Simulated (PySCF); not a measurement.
**CH3CH2CHFCH3: NMR shifts, electronic excitations and K edges in gas and solvents**

Aim: compute the NMR shifts, electronic excitations and K edges of CH3CH2CHFCH3 (`CC[C@H](C)F`), and see what a dielectric continuum does where one was used.

Programs: PySCF 2.14.0, with density-fitted response routines of our own. Each step states its level of theory. These are calculated values for one molecule, in the gas phase or a continuum, unless marked as measured. Atoms count from 0, in the outputs and in this text.

**What was measured.**

G. Saielli, R. Bini, A. Bagno, Computational 19F NMR. 2. Organic compounds, RSC Adv. 2014, ESI (exp. from Berger-Braun-Kalinowski 1994 and Everett 1995) reports: 19F shift of F4 against CFCl3 (phase not stated) -173.2 ppm.

The runs below are set against these values where they give the same quantity.

**1. Starting geometry**

14 atoms, charge 0, multiplicity 1; geometry from: GFN2-xTB.

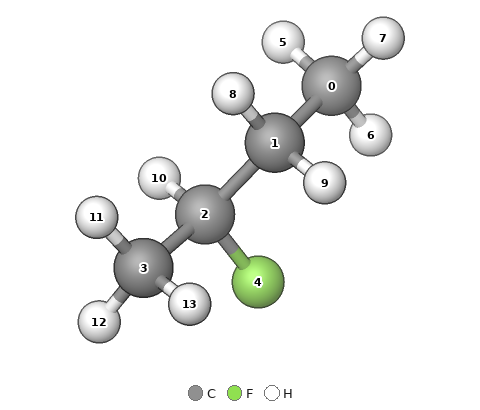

As it starts; carbon grey, fluorine green, hydrogen white, atoms numbered.

**2. Geometry optimisation at PBE0-D3(BJ)/def2-SVP**

What the job is given:

```
{"job": {"xc": "PBE0", "basis": "def2-SVP", "d3": "d3bj", "grid": 1, "kind": "geom"}, "charge": 0, "multiplicity": 1}
C      1.909768    -0.250400    -0.257243
C      0.626756     0.323063     0.332824
C     -0.618334    -0.290480    -0.302052
C     -1.909710     0.325140     0.215135
F     -0.639422    -1.648458    -0.018697
H      1.983567    -0.016824    -1.317299
H      1.922579    -1.331224    -0.140427
H      2.777729     0.164120     0.249033
H      0.591678     1.402889     0.180018
H      0.598045     0.127217     1.406666
H     -0.566674    -0.224932    -1.397403
H     -1.958577     1.373814    -0.063527
H     -2.765774    -0.195221    -0.207860
H     -1.952309     0.240825     1.298667
```

What it wrote:

```text
step   0  E = -257.21786216  max force = 0.014964
step   1  E = -257.21928207  max force = 0.002909
step   2  E = -257.21931409  max force = 0.000431
step   3  E = -257.21932158  max force = 0.000232
optimisation converged
```

Run time: 41 s. Hardware: 1 thread, shared host.

Along the way:

```
step  energy from step 0 (eV)  largest force component (eV/Å)
   0                   0.0000                          0.7695
   1                  -0.0386                          0.1496
   2                  -0.0395                          0.0222
   3                  -0.0397                          0.0119
```

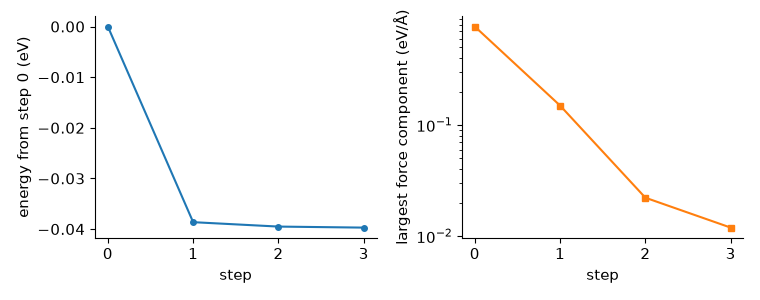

Energy and largest force along the relaxation.

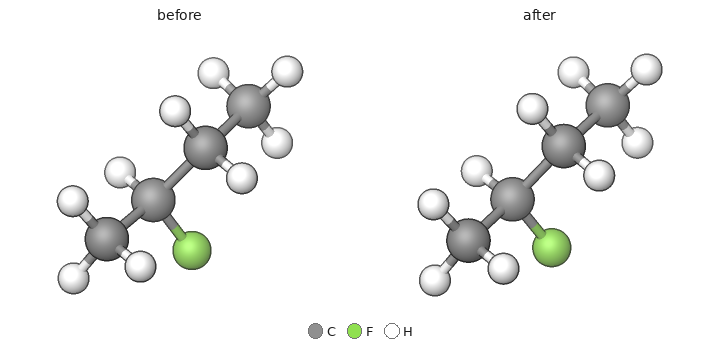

The geometry before (left) and after (right).

Close pairs (by a distance rule), those that changed most:

```
  bond  before (Å)  after (Å)  change (Å)
C3–H11       1.086      1.100      +0.014
 C0–H5       1.088      1.102      +0.014
C3–H13       1.088      1.101      +0.013
 C0–H7       1.087      1.100      +0.013
 C0–H6       1.087      1.099      +0.012
 C1–H8       1.091      1.103      +0.012
C3–H12       1.087      1.099      +0.012
 C1–H9       1.092      1.104      +0.012
```

The next job starts from the end point, and lists it.

```
                         at the end point                value
  point group (found at 0.08 Å tolerance)                   C1
rotational constants (GHz, main isotopes)  8.252, 3.482, 2.702
                        dipole moment (D)                 1.71
```

**3. Nuclear shieldings: PBE0/pcSseg-1 in chloroform**

What the job is given:

```
{"job": {"kind": "nmr", "xc": "PBE0", "basis": "pcSseg-1", "solvent": "chloroform", "pop": true}, "charge": 0, "multiplicity": 1}
C      1.992172    -0.217093    -0.242115
C      0.709485     0.369134     0.322623
C     -0.541139    -0.247273    -0.273375
C     -1.827234     0.319668     0.280461
F     -0.520096    -1.612800    -0.026979
H      2.083033    -0.017411    -1.321813
H      2.008791    -1.307432    -0.101557
H      2.879409     0.205065     0.252065
H      0.670887     1.458215     0.152273
H      0.672189     0.223558     1.415987
H     -0.520723    -0.127566    -1.373348
H     -1.918121     1.388333     0.036228
H     -2.693185    -0.207931    -0.144035
H     -1.856546     0.209356     1.375183
```

Level: GIAO PBE0/pcSseg-1 NMR shielding, non-relativistic, IEF-PCM chloroform.

What it wrote:

```text
coarse grid: 11016 points
cycle   1  E = -257.2874692533  dE =  2.624e-01  |g| = 5.204e-01  |ddm| = 2.973e+00
cycle   2  E = -257.2678246316  dE =  1.964e-02  |g| = 6.552e-01  |ddm| = 7.553e-01
cycle   3  E = -257.3399302272  dE = -7.211e-02  |g| = 5.946e-02  |ddm| = 4.218e-01
cycle   4  E = -257.3404980926  dE = -5.679e-04  |g| = 2.501e-02  |ddm| = 5.113e-02
cycle   5  E = -257.3406280842  dE = -1.300e-04  |g| = 2.658e-03  |ddm| = 1.879e-02
cycle   6  E = -257.3406293300  dE = -1.246e-06  |g| = 8.717e-04  |ddm| = 2.207e-03
final grid: 104784 points
cycle   7  E = -257.3764936006  dE = -3.353e-05  |g| = 8.364e-03  |ddm| = 2.256e-02
cycle   8  E = -257.3764856584  dE =  7.942e-06  |g| = 1.072e-02  |ddm| = 1.321e-02
cycle   9  E = -257.3765100018  dE = -2.434e-05  |g| = 1.001e-03  |ddm| = 7.111e-03
cycle  10  E = -257.3765101633  dE = -1.615e-07  |g| = 1.544e-04  |ddm| = 7.163e-04
cycle  11  E = -257.3765101670  dE = -3.639e-09  |g| = 2.824e-05  |ddm| = 9.702e-05
cycle  12  E = -257.3765101671  dE = -1.540e-10  |g| = 1.182e-05  |ddm| = 2.891e-05
converged SCF energy = -257.3765101671

GIAO shielding tensors (ppm)
atom      isotropic    diamagn.    paramagn.     s11        s22        s33       span
  0 C      172.763     246.032     -73.269    159.858    172.323    186.108     26.250
  1 C      151.588     249.666     -98.078    140.636    143.815    170.313     29.677
  2 C       92.587     243.699    -151.113     58.401     78.668    140.691     82.290
  3 C      161.432     247.983     -86.550    144.152    154.184    185.961     41.809
  4 F      388.930     476.391     -87.460    373.259    387.465    406.067     32.808
  5 H       30.389      29.138       1.251     26.312     28.005     36.851     10.539
  6 H       29.926      29.365       0.561     25.133     29.374     35.271     10.138
  7 H       30.188      27.941       2.248     25.603     27.570     37.392     11.789
  8 H       29.981      31.556      -1.575     24.942     29.967     35.034     10.091
  9 H       29.872      31.568      -1.696     25.652     29.918     34.046      8.395
 10 H       26.904      31.055      -4.152     25.165     25.697     29.848      4.683
 11 H       30.187      29.256       0.932     26.195     28.119     36.248     10.053
 12 H       29.621      28.348       1.273     25.729     27.164     35.969     10.241
 13 H       29.996      29.521       0.475     26.587     28.588     34.814      8.227
```

It took 27 s on 1 thread, shared host.

Shifts follow as δ = σ(reference) − σ, with reference shieldings (ppm) from runs at the same level and on the same kind of geometry: 1H TMS 31.25, 13C TMS 185.2, 19F CFCl3 179.6. The references are single molecules in the same continuum, so shifts against H2O, NH3, PH3, H3PO4 or CFCl3 are not on the usual liquid scales and can be off by tens of ppm. Atoms listed in one row are averaged.

```
        atoms                        environment  σ (ppm)  δ (ppm)  measured
           C2                 sp3 CH bonded to F     92.6     92.6         –
           C1                            sp3 CH2    151.6     33.6         –
           C3                      methyl carbon    161.4     23.7         –
           C0                      methyl carbon    172.8     12.4         –
          H10  hydrogen on an sp3 CH bonded to F    26.90     4.34         –
           H9             hydrogen on an sp3 CH2    29.87     1.38         –
H11, H12, H13        hydrogen on a methyl carbon    29.93     1.31         –
           H8             hydrogen on an sp3 CH2    29.98     1.27         –
   H5, H6, H7        hydrogen on a methyl carbon    30.17     1.08         –
           F4          fluorine on an sp3 carbon    388.9   -209.3    -173.2
```

Sources of the measured values: G. Saielli, R. Bini, A. Bagno, Computational 19F NMR. 2. Organic compounds, RSC Adv. 2014, ESI (exp. from Berger-Braun-Kalinowski 1994 and Everett 1995), against CFCl3.

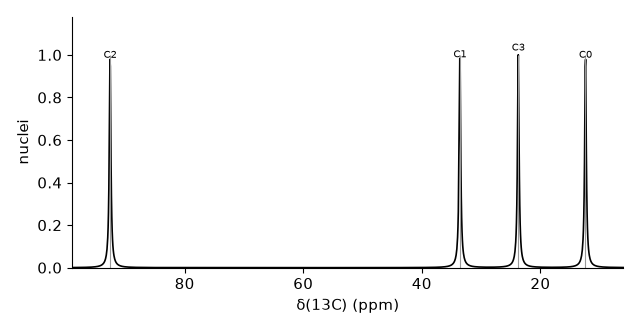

13C lines at the computed shifts, without couplings. Lines are broadened to a width of 0.32 ppm (Lorentzian).

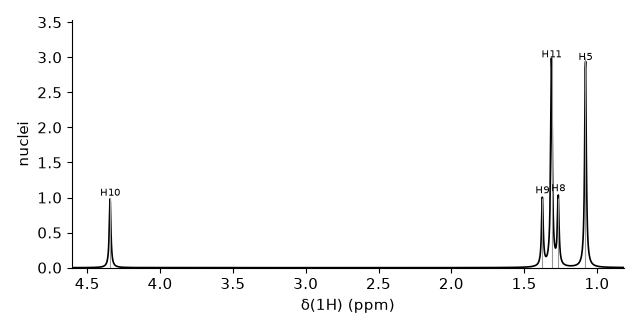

1H lines at the computed shifts, without couplings. Lines are broadened to a width of 0.01 ppm (Lorentzian).

The run also stored atomic charges by several schemes (e):

```
atoms  Mulliken    IAO  Hirshfeld  ESP fit
   C0     -0.29  -0.41      -0.12    -0.36
   C1     -0.28  -0.26      -0.07     0.06
   C2      0.10   0.19       0.07     0.44
   C3     -0.26  -0.43      -0.12    -0.62
   F4     -0.36  -0.35      -0.13    -0.32
```

IAO charges:

C0 -0.41; C1 -0.26; C2 0.19; C3 -0.43; F4 -0.35; H5 0.13; H6 0.14; H7 0.14; H8 0.14; H9 0.13; H10 0.13; H11 0.15; H12 0.15; H13 0.14

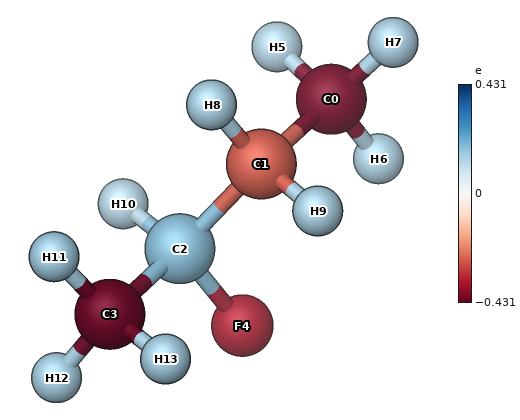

IAO charges, as colours on the atoms.

Mayer bond orders: C0–C1 1.06, C1–C2 1.00, C2–C3 1.06, C2–F4 0.84.

**4. Shielding tensors: WP04/pcSseg-1 in chloroform**

Settings changed since step 3:

```diff
@@ -1,2 +1,2 @@
-{"job": {"kind": "nmr", "xc": "PBE0", "basis": "pcSseg-1", "solvent": "chloroform", "pop": true}, "charge": 0, "multiplicity": 1}
+{"job": {"kind": "nmr", "xc": "WP04", "basis": "pcSseg-1", "solvent": "chloroform", "pop": false}, "charge": 0, "multiplicity": 1}
 C      1.992172    -0.217093    -0.242115
```

Method: GIAO WP04/pcSseg-1 NMR shielding, non-relativistic, IEF-PCM chloroform.

What it wrote:

```text
coarse grid: 11016 points
cycle   1  E = -263.4091383269  dE =  1.884e-01  |g| = 8.714e-01  |ddm| = 3.084e+00
cycle   2  E = -263.2972011662  dE =  1.119e-01  |g| = 1.208e+00  |ddm| = 1.350e+00
cycle   3  E = -263.5456814734  dE = -2.485e-01  |g| = 1.258e-01  |ddm| = 8.479e-01
cycle   4  E = -263.5484823719  dE = -2.801e-03  |g| = 3.685e-02  |ddm| = 9.759e-02
cycle   5  E = -263.5487852674  dE = -3.029e-04  |g| = 4.555e-03  |ddm| = 2.772e-02
cycle   6  E = -263.5487888854  dE = -3.618e-06  |g| = 1.885e-03  |ddm| = 4.076e-03
final grid: 104784 points
cycle   7  E = -263.6009117660  dE = -5.155e-05  |g| = 1.139e-02  |ddm| = 3.068e-02
cycle   8  E = -263.6008833960  dE =  2.837e-05  |g| = 1.702e-02  |ddm| = 1.764e-02
cycle   9  E = -263.6009388509  dE = -5.545e-05  |g| = 1.337e-03  |ddm| = 1.038e-02
cycle  10  E = -263.6009391754  dE = -3.245e-07  |g| = 2.009e-04  |ddm| = 9.330e-04
cycle  11  E = -263.6009391824  dE = -7.083e-09  |g| = 4.662e-05  |ddm| = 1.343e-04
cycle  12  E = -263.6009391829  dE = -4.388e-10  |g| = 1.886e-05  |ddm| = 4.613e-05
converged SCF energy = -263.6009391829

GIAO shielding tensors (ppm)
atom      isotropic    diamagn.    paramagn.     s11        s22        s33       span
  0 C      158.637     246.742     -88.105    146.599    157.544    171.767     25.168
  1 C      138.674     251.114    -112.440    127.180    132.162    156.681     29.500
  2 C       76.947     245.906    -168.959     40.161     62.810    127.868     87.707
  3 C      148.785     248.603     -99.818    132.540    141.967    171.849     39.309
  4 F      387.099     480.114     -93.014    369.054    388.868    403.376     34.322
  5 H       30.652      29.848       0.804     26.961     28.508     36.486      9.525
  6 H       30.226      30.111       0.115     25.841     29.778     35.058      9.217
  7 H       30.525      27.981       2.544     26.433     28.074     37.068     10.635
  8 H       30.299      32.382      -2.082     25.700     30.255     34.943      9.242
  9 H       30.107      32.421      -2.314     26.211     30.187     33.922      7.711
 10 H       27.258      32.005      -4.747     25.732     26.170     29.874      4.142
 11 H       30.474      29.906       0.568     26.804     28.578     36.041      9.237
 12 H       29.944      28.478       1.466     26.411     27.749     35.670      9.259
 13 H       30.234      30.203       0.030     27.066     28.981     34.654      7.588
```

It took 25 s on 1 thread, shared host.

This run: δ C2 96.2, C1 34.4, C3 24.3, C0 14.5, H10 4.29, H9 1.44 ppm.

**5. Nuclear shieldings: wB97X-D/pcSseg-1 in chloroform**

Settings changed since step 4:

```diff
@@ -1,2 +1,2 @@
-{"job": {"kind": "nmr", "xc": "WP04", "basis": "pcSseg-1", "solvent": "chloroform", "pop": false}, "charge": 0, "multiplicity": 1}
+{"job": {"kind": "nmr", "xc": "wB97X-D", "basis": "pcSseg-1", "solvent": "chloroform", "pop": false}, "charge": 0, "multiplicity": 1}
 C      1.992172    -0.217093    -0.242115
```

Level: GIAO wB97X-D/pcSseg-1 NMR shielding, non-relativistic, IEF-PCM chloroform.

What it wrote:

```text
coarse grid: 11016 points
cycle   1  E = -257.5053459505  dE =  4.155e-01  |g| = 5.131e-01  |ddm| = 2.948e+00
cycle   2  E = -257.5090646392  dE = -3.719e-03  |g| = 5.578e-01  |ddm| = 5.738e-01
cycle   3  E = -257.5528441501  dE = -4.378e-02  |g| = 3.965e-02  |ddm| = 2.889e-01
cycle   4  E = -257.5531212676  dE = -2.771e-04  |g| = 1.780e-02  |ddm| = 3.373e-02
cycle   5  E = -257.5531932220  dE = -7.195e-05  |g| = 2.693e-03  |ddm| = 1.553e-02
cycle   6  E = -257.5531950730  dE = -1.851e-06  |g| = 4.368e-04  |ddm| = 2.947e-03
final grid: 104784 points
cycle   7  E = -257.5911391096  dE = -2.104e-04  |g| = 7.015e-03  |ddm| = 3.688e-02
cycle   8  E = -257.5911403430  dE = -1.233e-06  |g| = 7.390e-03  |ddm| = 9.109e-03
cycle   9  E = -257.5911477676  dE = -7.425e-06  |g| = 5.171e-04  |ddm| = 3.707e-03
cycle  10  E = -257.5911478393  dE = -7.176e-08  |g| = 1.983e-04  |ddm| = 1.051e-03
cycle  11  E = -257.5911478495  dE = -1.023e-08  |g| = 4.755e-05  |ddm| = 2.354e-04
cycle  12  E = -257.5911478503  dE = -7.615e-10  |g| = 7.252e-06  |ddm| = 9.274e-05
converged SCF energy = -257.5911478503

GIAO shielding tensors (ppm)
atom      isotropic    diamagn.    paramagn.     s11        s22        s33       span
  0 C      172.720     245.862     -73.143    160.222    172.412    185.526     25.304
  1 C      152.075     249.823     -97.748    140.955    144.449    170.821     29.866
  2 C       92.879     243.955    -151.077     58.043     78.573    142.020     83.977
  3 C      161.193     247.812     -86.618    143.871    154.359    185.350     41.479
  4 F      393.335     476.924     -83.589    380.050    392.132    407.823     27.774
  5 H       30.481      29.271       1.211     26.397     28.122     36.925     10.528
  6 H       30.033      29.484       0.549     25.244     29.486     35.369     10.125
  7 H       30.304      28.000       2.304     25.732     27.671     37.508     11.776
  8 H       30.143      31.749      -1.607     25.136     30.085     35.207     10.072
  9 H       29.990      31.773      -1.783     25.778     30.023     34.169      8.391
 10 H       27.059      31.261      -4.202     25.358     25.849     29.970      4.612
 11 H       30.311      29.382       0.929     26.333     28.237     36.364     10.031
 12 H       29.723      28.409       1.314     25.827     27.293     36.048     10.220
 13 H       30.075      29.646       0.429     26.646     28.688     34.892      8.246
```

Wall time 29 s (1 thread, shared host).

Key values: δ C2 92.4, C1 33.2, C3 24.1, C0 12.6, H10 4.30, H9 1.37 ppm.

**6. TDDFT and polarisability: CAM-B3LYP/def2-SVPD**

Settings changed since step 5:

```diff
@@ -1,2 +1,2 @@
-{"job": {"kind": "nmr", "xc": "wB97X-D", "basis": "pcSseg-1", "solvent": "chloroform", "pop": false}, "charge": 0, "multiplicity": 1}
+{"job": {"kind": "uv", "xc": "CAM-B3LYP", "basis": "def2-SVPD", "dynamic": true, "nstates": 6, "ntriplets": 0}, "charge": 0, "multiplicity": 1}
 C      1.992172    -0.217093    -0.242115
```

Level: TDDFT CAM-B3LYP/def2-SVPD, vertical, gas phase, core orbitals frozen in the response.

What it wrote:

```text
coarse grid: 11016 points
cycle   1  E = -257.3067070876  dE =  3.438e-01  |g| = 4.908e-01  |ddm| = 4.653e+00
cycle   2  E = -257.2998314145  dE =  6.876e-03  |g| = 5.854e-01  |ddm| = 1.020e+00
cycle   3  E = -257.3547520384  dE = -5.492e-02  |g| = 5.519e-02  |ddm| = 4.882e-01
cycle   4  E = -257.3552411215  dE = -4.891e-04  |g| = 2.287e-02  |ddm| = 8.797e-02
cycle   5  E = -257.3553609125  dE = -1.198e-04  |g| = 3.229e-03  |ddm| = 3.136e-02
cycle   6  E = -257.3553633456  dE = -2.433e-06  |g| = 5.525e-04  |ddm| = 5.864e-03
final grid: 104784 points
cycle   7  E = -257.3997766342  dE = -3.196e-05  |g| = 4.527e-03  |ddm| = 6.248e-02
cycle   8  E = -257.3997757881  dE =  8.461e-07  |g| = 5.297e-03  |ddm| = 1.183e-02
cycle   9  E = -257.3997807936  dE = -5.005e-06  |g| = 4.528e-04  |ddm| = 4.373e-03
cycle  10  E = -257.3997808289  dE = -3.539e-08  |g| = 1.584e-04  |ddm| = 6.426e-04
cycle  11  E = -257.3997808348  dE = -5.853e-09  |g| = 1.437e-05  |ddm| = 2.860e-04
cycle  12  E = -257.3997808348  dE = -4.968e-11  |g| = 6.328e-06  |ddm| = 3.510e-05
converged SCF energy = -257.3997808348

Static polarisability (au): isotropic 52.230, principal 48.241 49.647 58.801

Singlet excitations
state   eV       nm        f      main configurations
  1   8.8930    139.4   0.00561   H->L 0.91
  2   9.1335    135.7   0.00413   H-1->L 0.88
  3   9.4038    131.8   0.00134   H-2->L 0.71, H-2->L+1 0.13
  4   9.5649    129.6   0.02369   H->L+1 0.73
  5   9.6575    128.4   0.09265   H->L+2 0.76, H->L+1 0.09
  6   9.8468    125.9   0.10552   H-1->L+1 0.77, H-1->L+2 0.12
```

It took 54 s on 1 thread, shared host.

The orbitals next to the gap, with their largest atomic shares:

```
orbital      eV                       atoms
 HOMO−3  -11.82   C0 26 %, C1 22 %, C3 11 %
 HOMO−2  -11.19   C0 27 %, C1 23 %, H6 12 %
 HOMO−1  -10.78   F4 25 %, C2 20 %, C3 18 %
   HOMO  -10.51   C2 22 %, F4 21 %, C1 19 %
   LUMO    1.39   C3 16 %, C1 13 %, C0 12 %
 LUMO+1    1.86   C0 20 %, C3 16 %, H7 10 %
 LUMO+2    2.19  H10 21 %, H9 17 %, F4 10 %
```

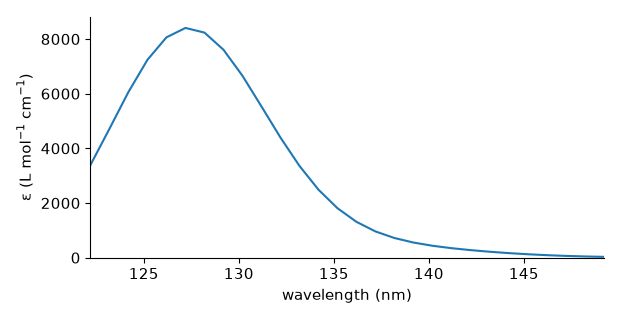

Absorption spectrum: each of the 6 states is a Gaussian band of 0.4 eV half-width at 1/e. Beyond the last state computed it falls off for lack of states.

Further results of this job:

```
           property  computed
  dipole moment (D)      1.93
polarisability (Å³)      7.74
 HOMO–LUMO gap (eV)     11.91
      −ε(HOMO) (eV)     10.51
C6 with itself (au)      1271
```

**7. Excited states and response: CAM-B3LYP/def2-SVPD in chloroform**

Settings changed since step 6:

```diff
@@ -1,2 +1,2 @@
-{"job": {"kind": "uv", "xc": "CAM-B3LYP", "basis": "def2-SVPD", "dynamic": true, "nstates": 6, "ntriplets": 0}, "charge": 0, "multiplicity": 1}
+{"job": {"kind": "uv", "xc": "CAM-B3LYP", "basis": "def2-SVPD", "solvent": "chloroform", "nstates": 6, "ntriplets": 0}, "charge": 0, "multiplicity": 1}
 C      1.992172    -0.217093    -0.242115
```

Method: TDDFT CAM-B3LYP/def2-SVPD, vertical, IEF-PCM chloroform (non-equilibrium linear response), core orbitals frozen in the response.

What it wrote:

```text
coarse grid: 11016 points
cycle   1  E = -257.3124954130  dE =  3.383e-01  |g| = 4.823e-01  |ddm| = 4.652e+00
cycle   2  E = -257.3079410843  dE =  4.554e-03  |g| = 5.614e-01  |ddm| = 1.009e+00
cycle   3  E = -257.3580880860  dE = -5.015e-02  |g| = 5.209e-02  |ddm| = 4.742e-01
cycle   4  E = -257.3585215697  dE = -4.335e-04  |g| = 2.236e-02  |ddm| = 8.604e-02
cycle   5  E = -257.3586342865  dE = -1.127e-04  |g| = 2.876e-03  |ddm| = 2.982e-02
cycle   6  E = -257.3586361973  dE = -1.911e-06  |g| = 4.868e-04  |ddm| = 5.644e-03
final grid: 104784 points
cycle   7  E = -257.4030484245  dE = -3.210e-05  |g| = 4.474e-03  |ddm| = 6.233e-02
cycle   8  E = -257.4030477739  dE =  6.506e-07  |g| = 5.154e-03  |ddm| = 1.185e-02
cycle   9  E = -257.4030524589  dE = -4.685e-06  |g| = 4.393e-04  |ddm| = 4.271e-03
cycle  10  E = -257.4030524921  dE = -3.319e-08  |g| = 1.542e-04  |ddm| = 6.262e-04
cycle  11  E = -257.4030524977  dE = -5.615e-09  |g| = 1.225e-05  |ddm| = 2.980e-04
cycle  12  E = -257.4030524978  dE = -4.076e-11  |g| = 5.911e-06  |ddm| = 3.391e-05
converged SCF energy = -257.4030524978

Static polarisability (au): isotropic 62.938, principal 59.863 60.848 68.104

Singlet excitations
state   eV       nm        f      main configurations
  1   8.9070    139.2   0.00586   H->L 0.90
  2   9.1685    135.2   0.00390   H-1->L 0.87
  3   9.3710    132.3   0.00058   H-2->L 0.70, H-2->L+1 0.10
  4   9.5663    129.6   0.04228   H->L+1 0.72, H-3->L 0.09
  5   9.6633    128.3   0.13817   H->L+2 0.73, H->L+1 0.08
  6   9.8793    125.5   0.13393   H-1->L+1 0.80, H-1->L+2 0.10
```

It took 47 s on 1 thread, shared host.

This run: HOMO -10.42 eV, LUMO 1.54 eV; lowest singlet 8.91 eV.

[end of part 1 of 2]
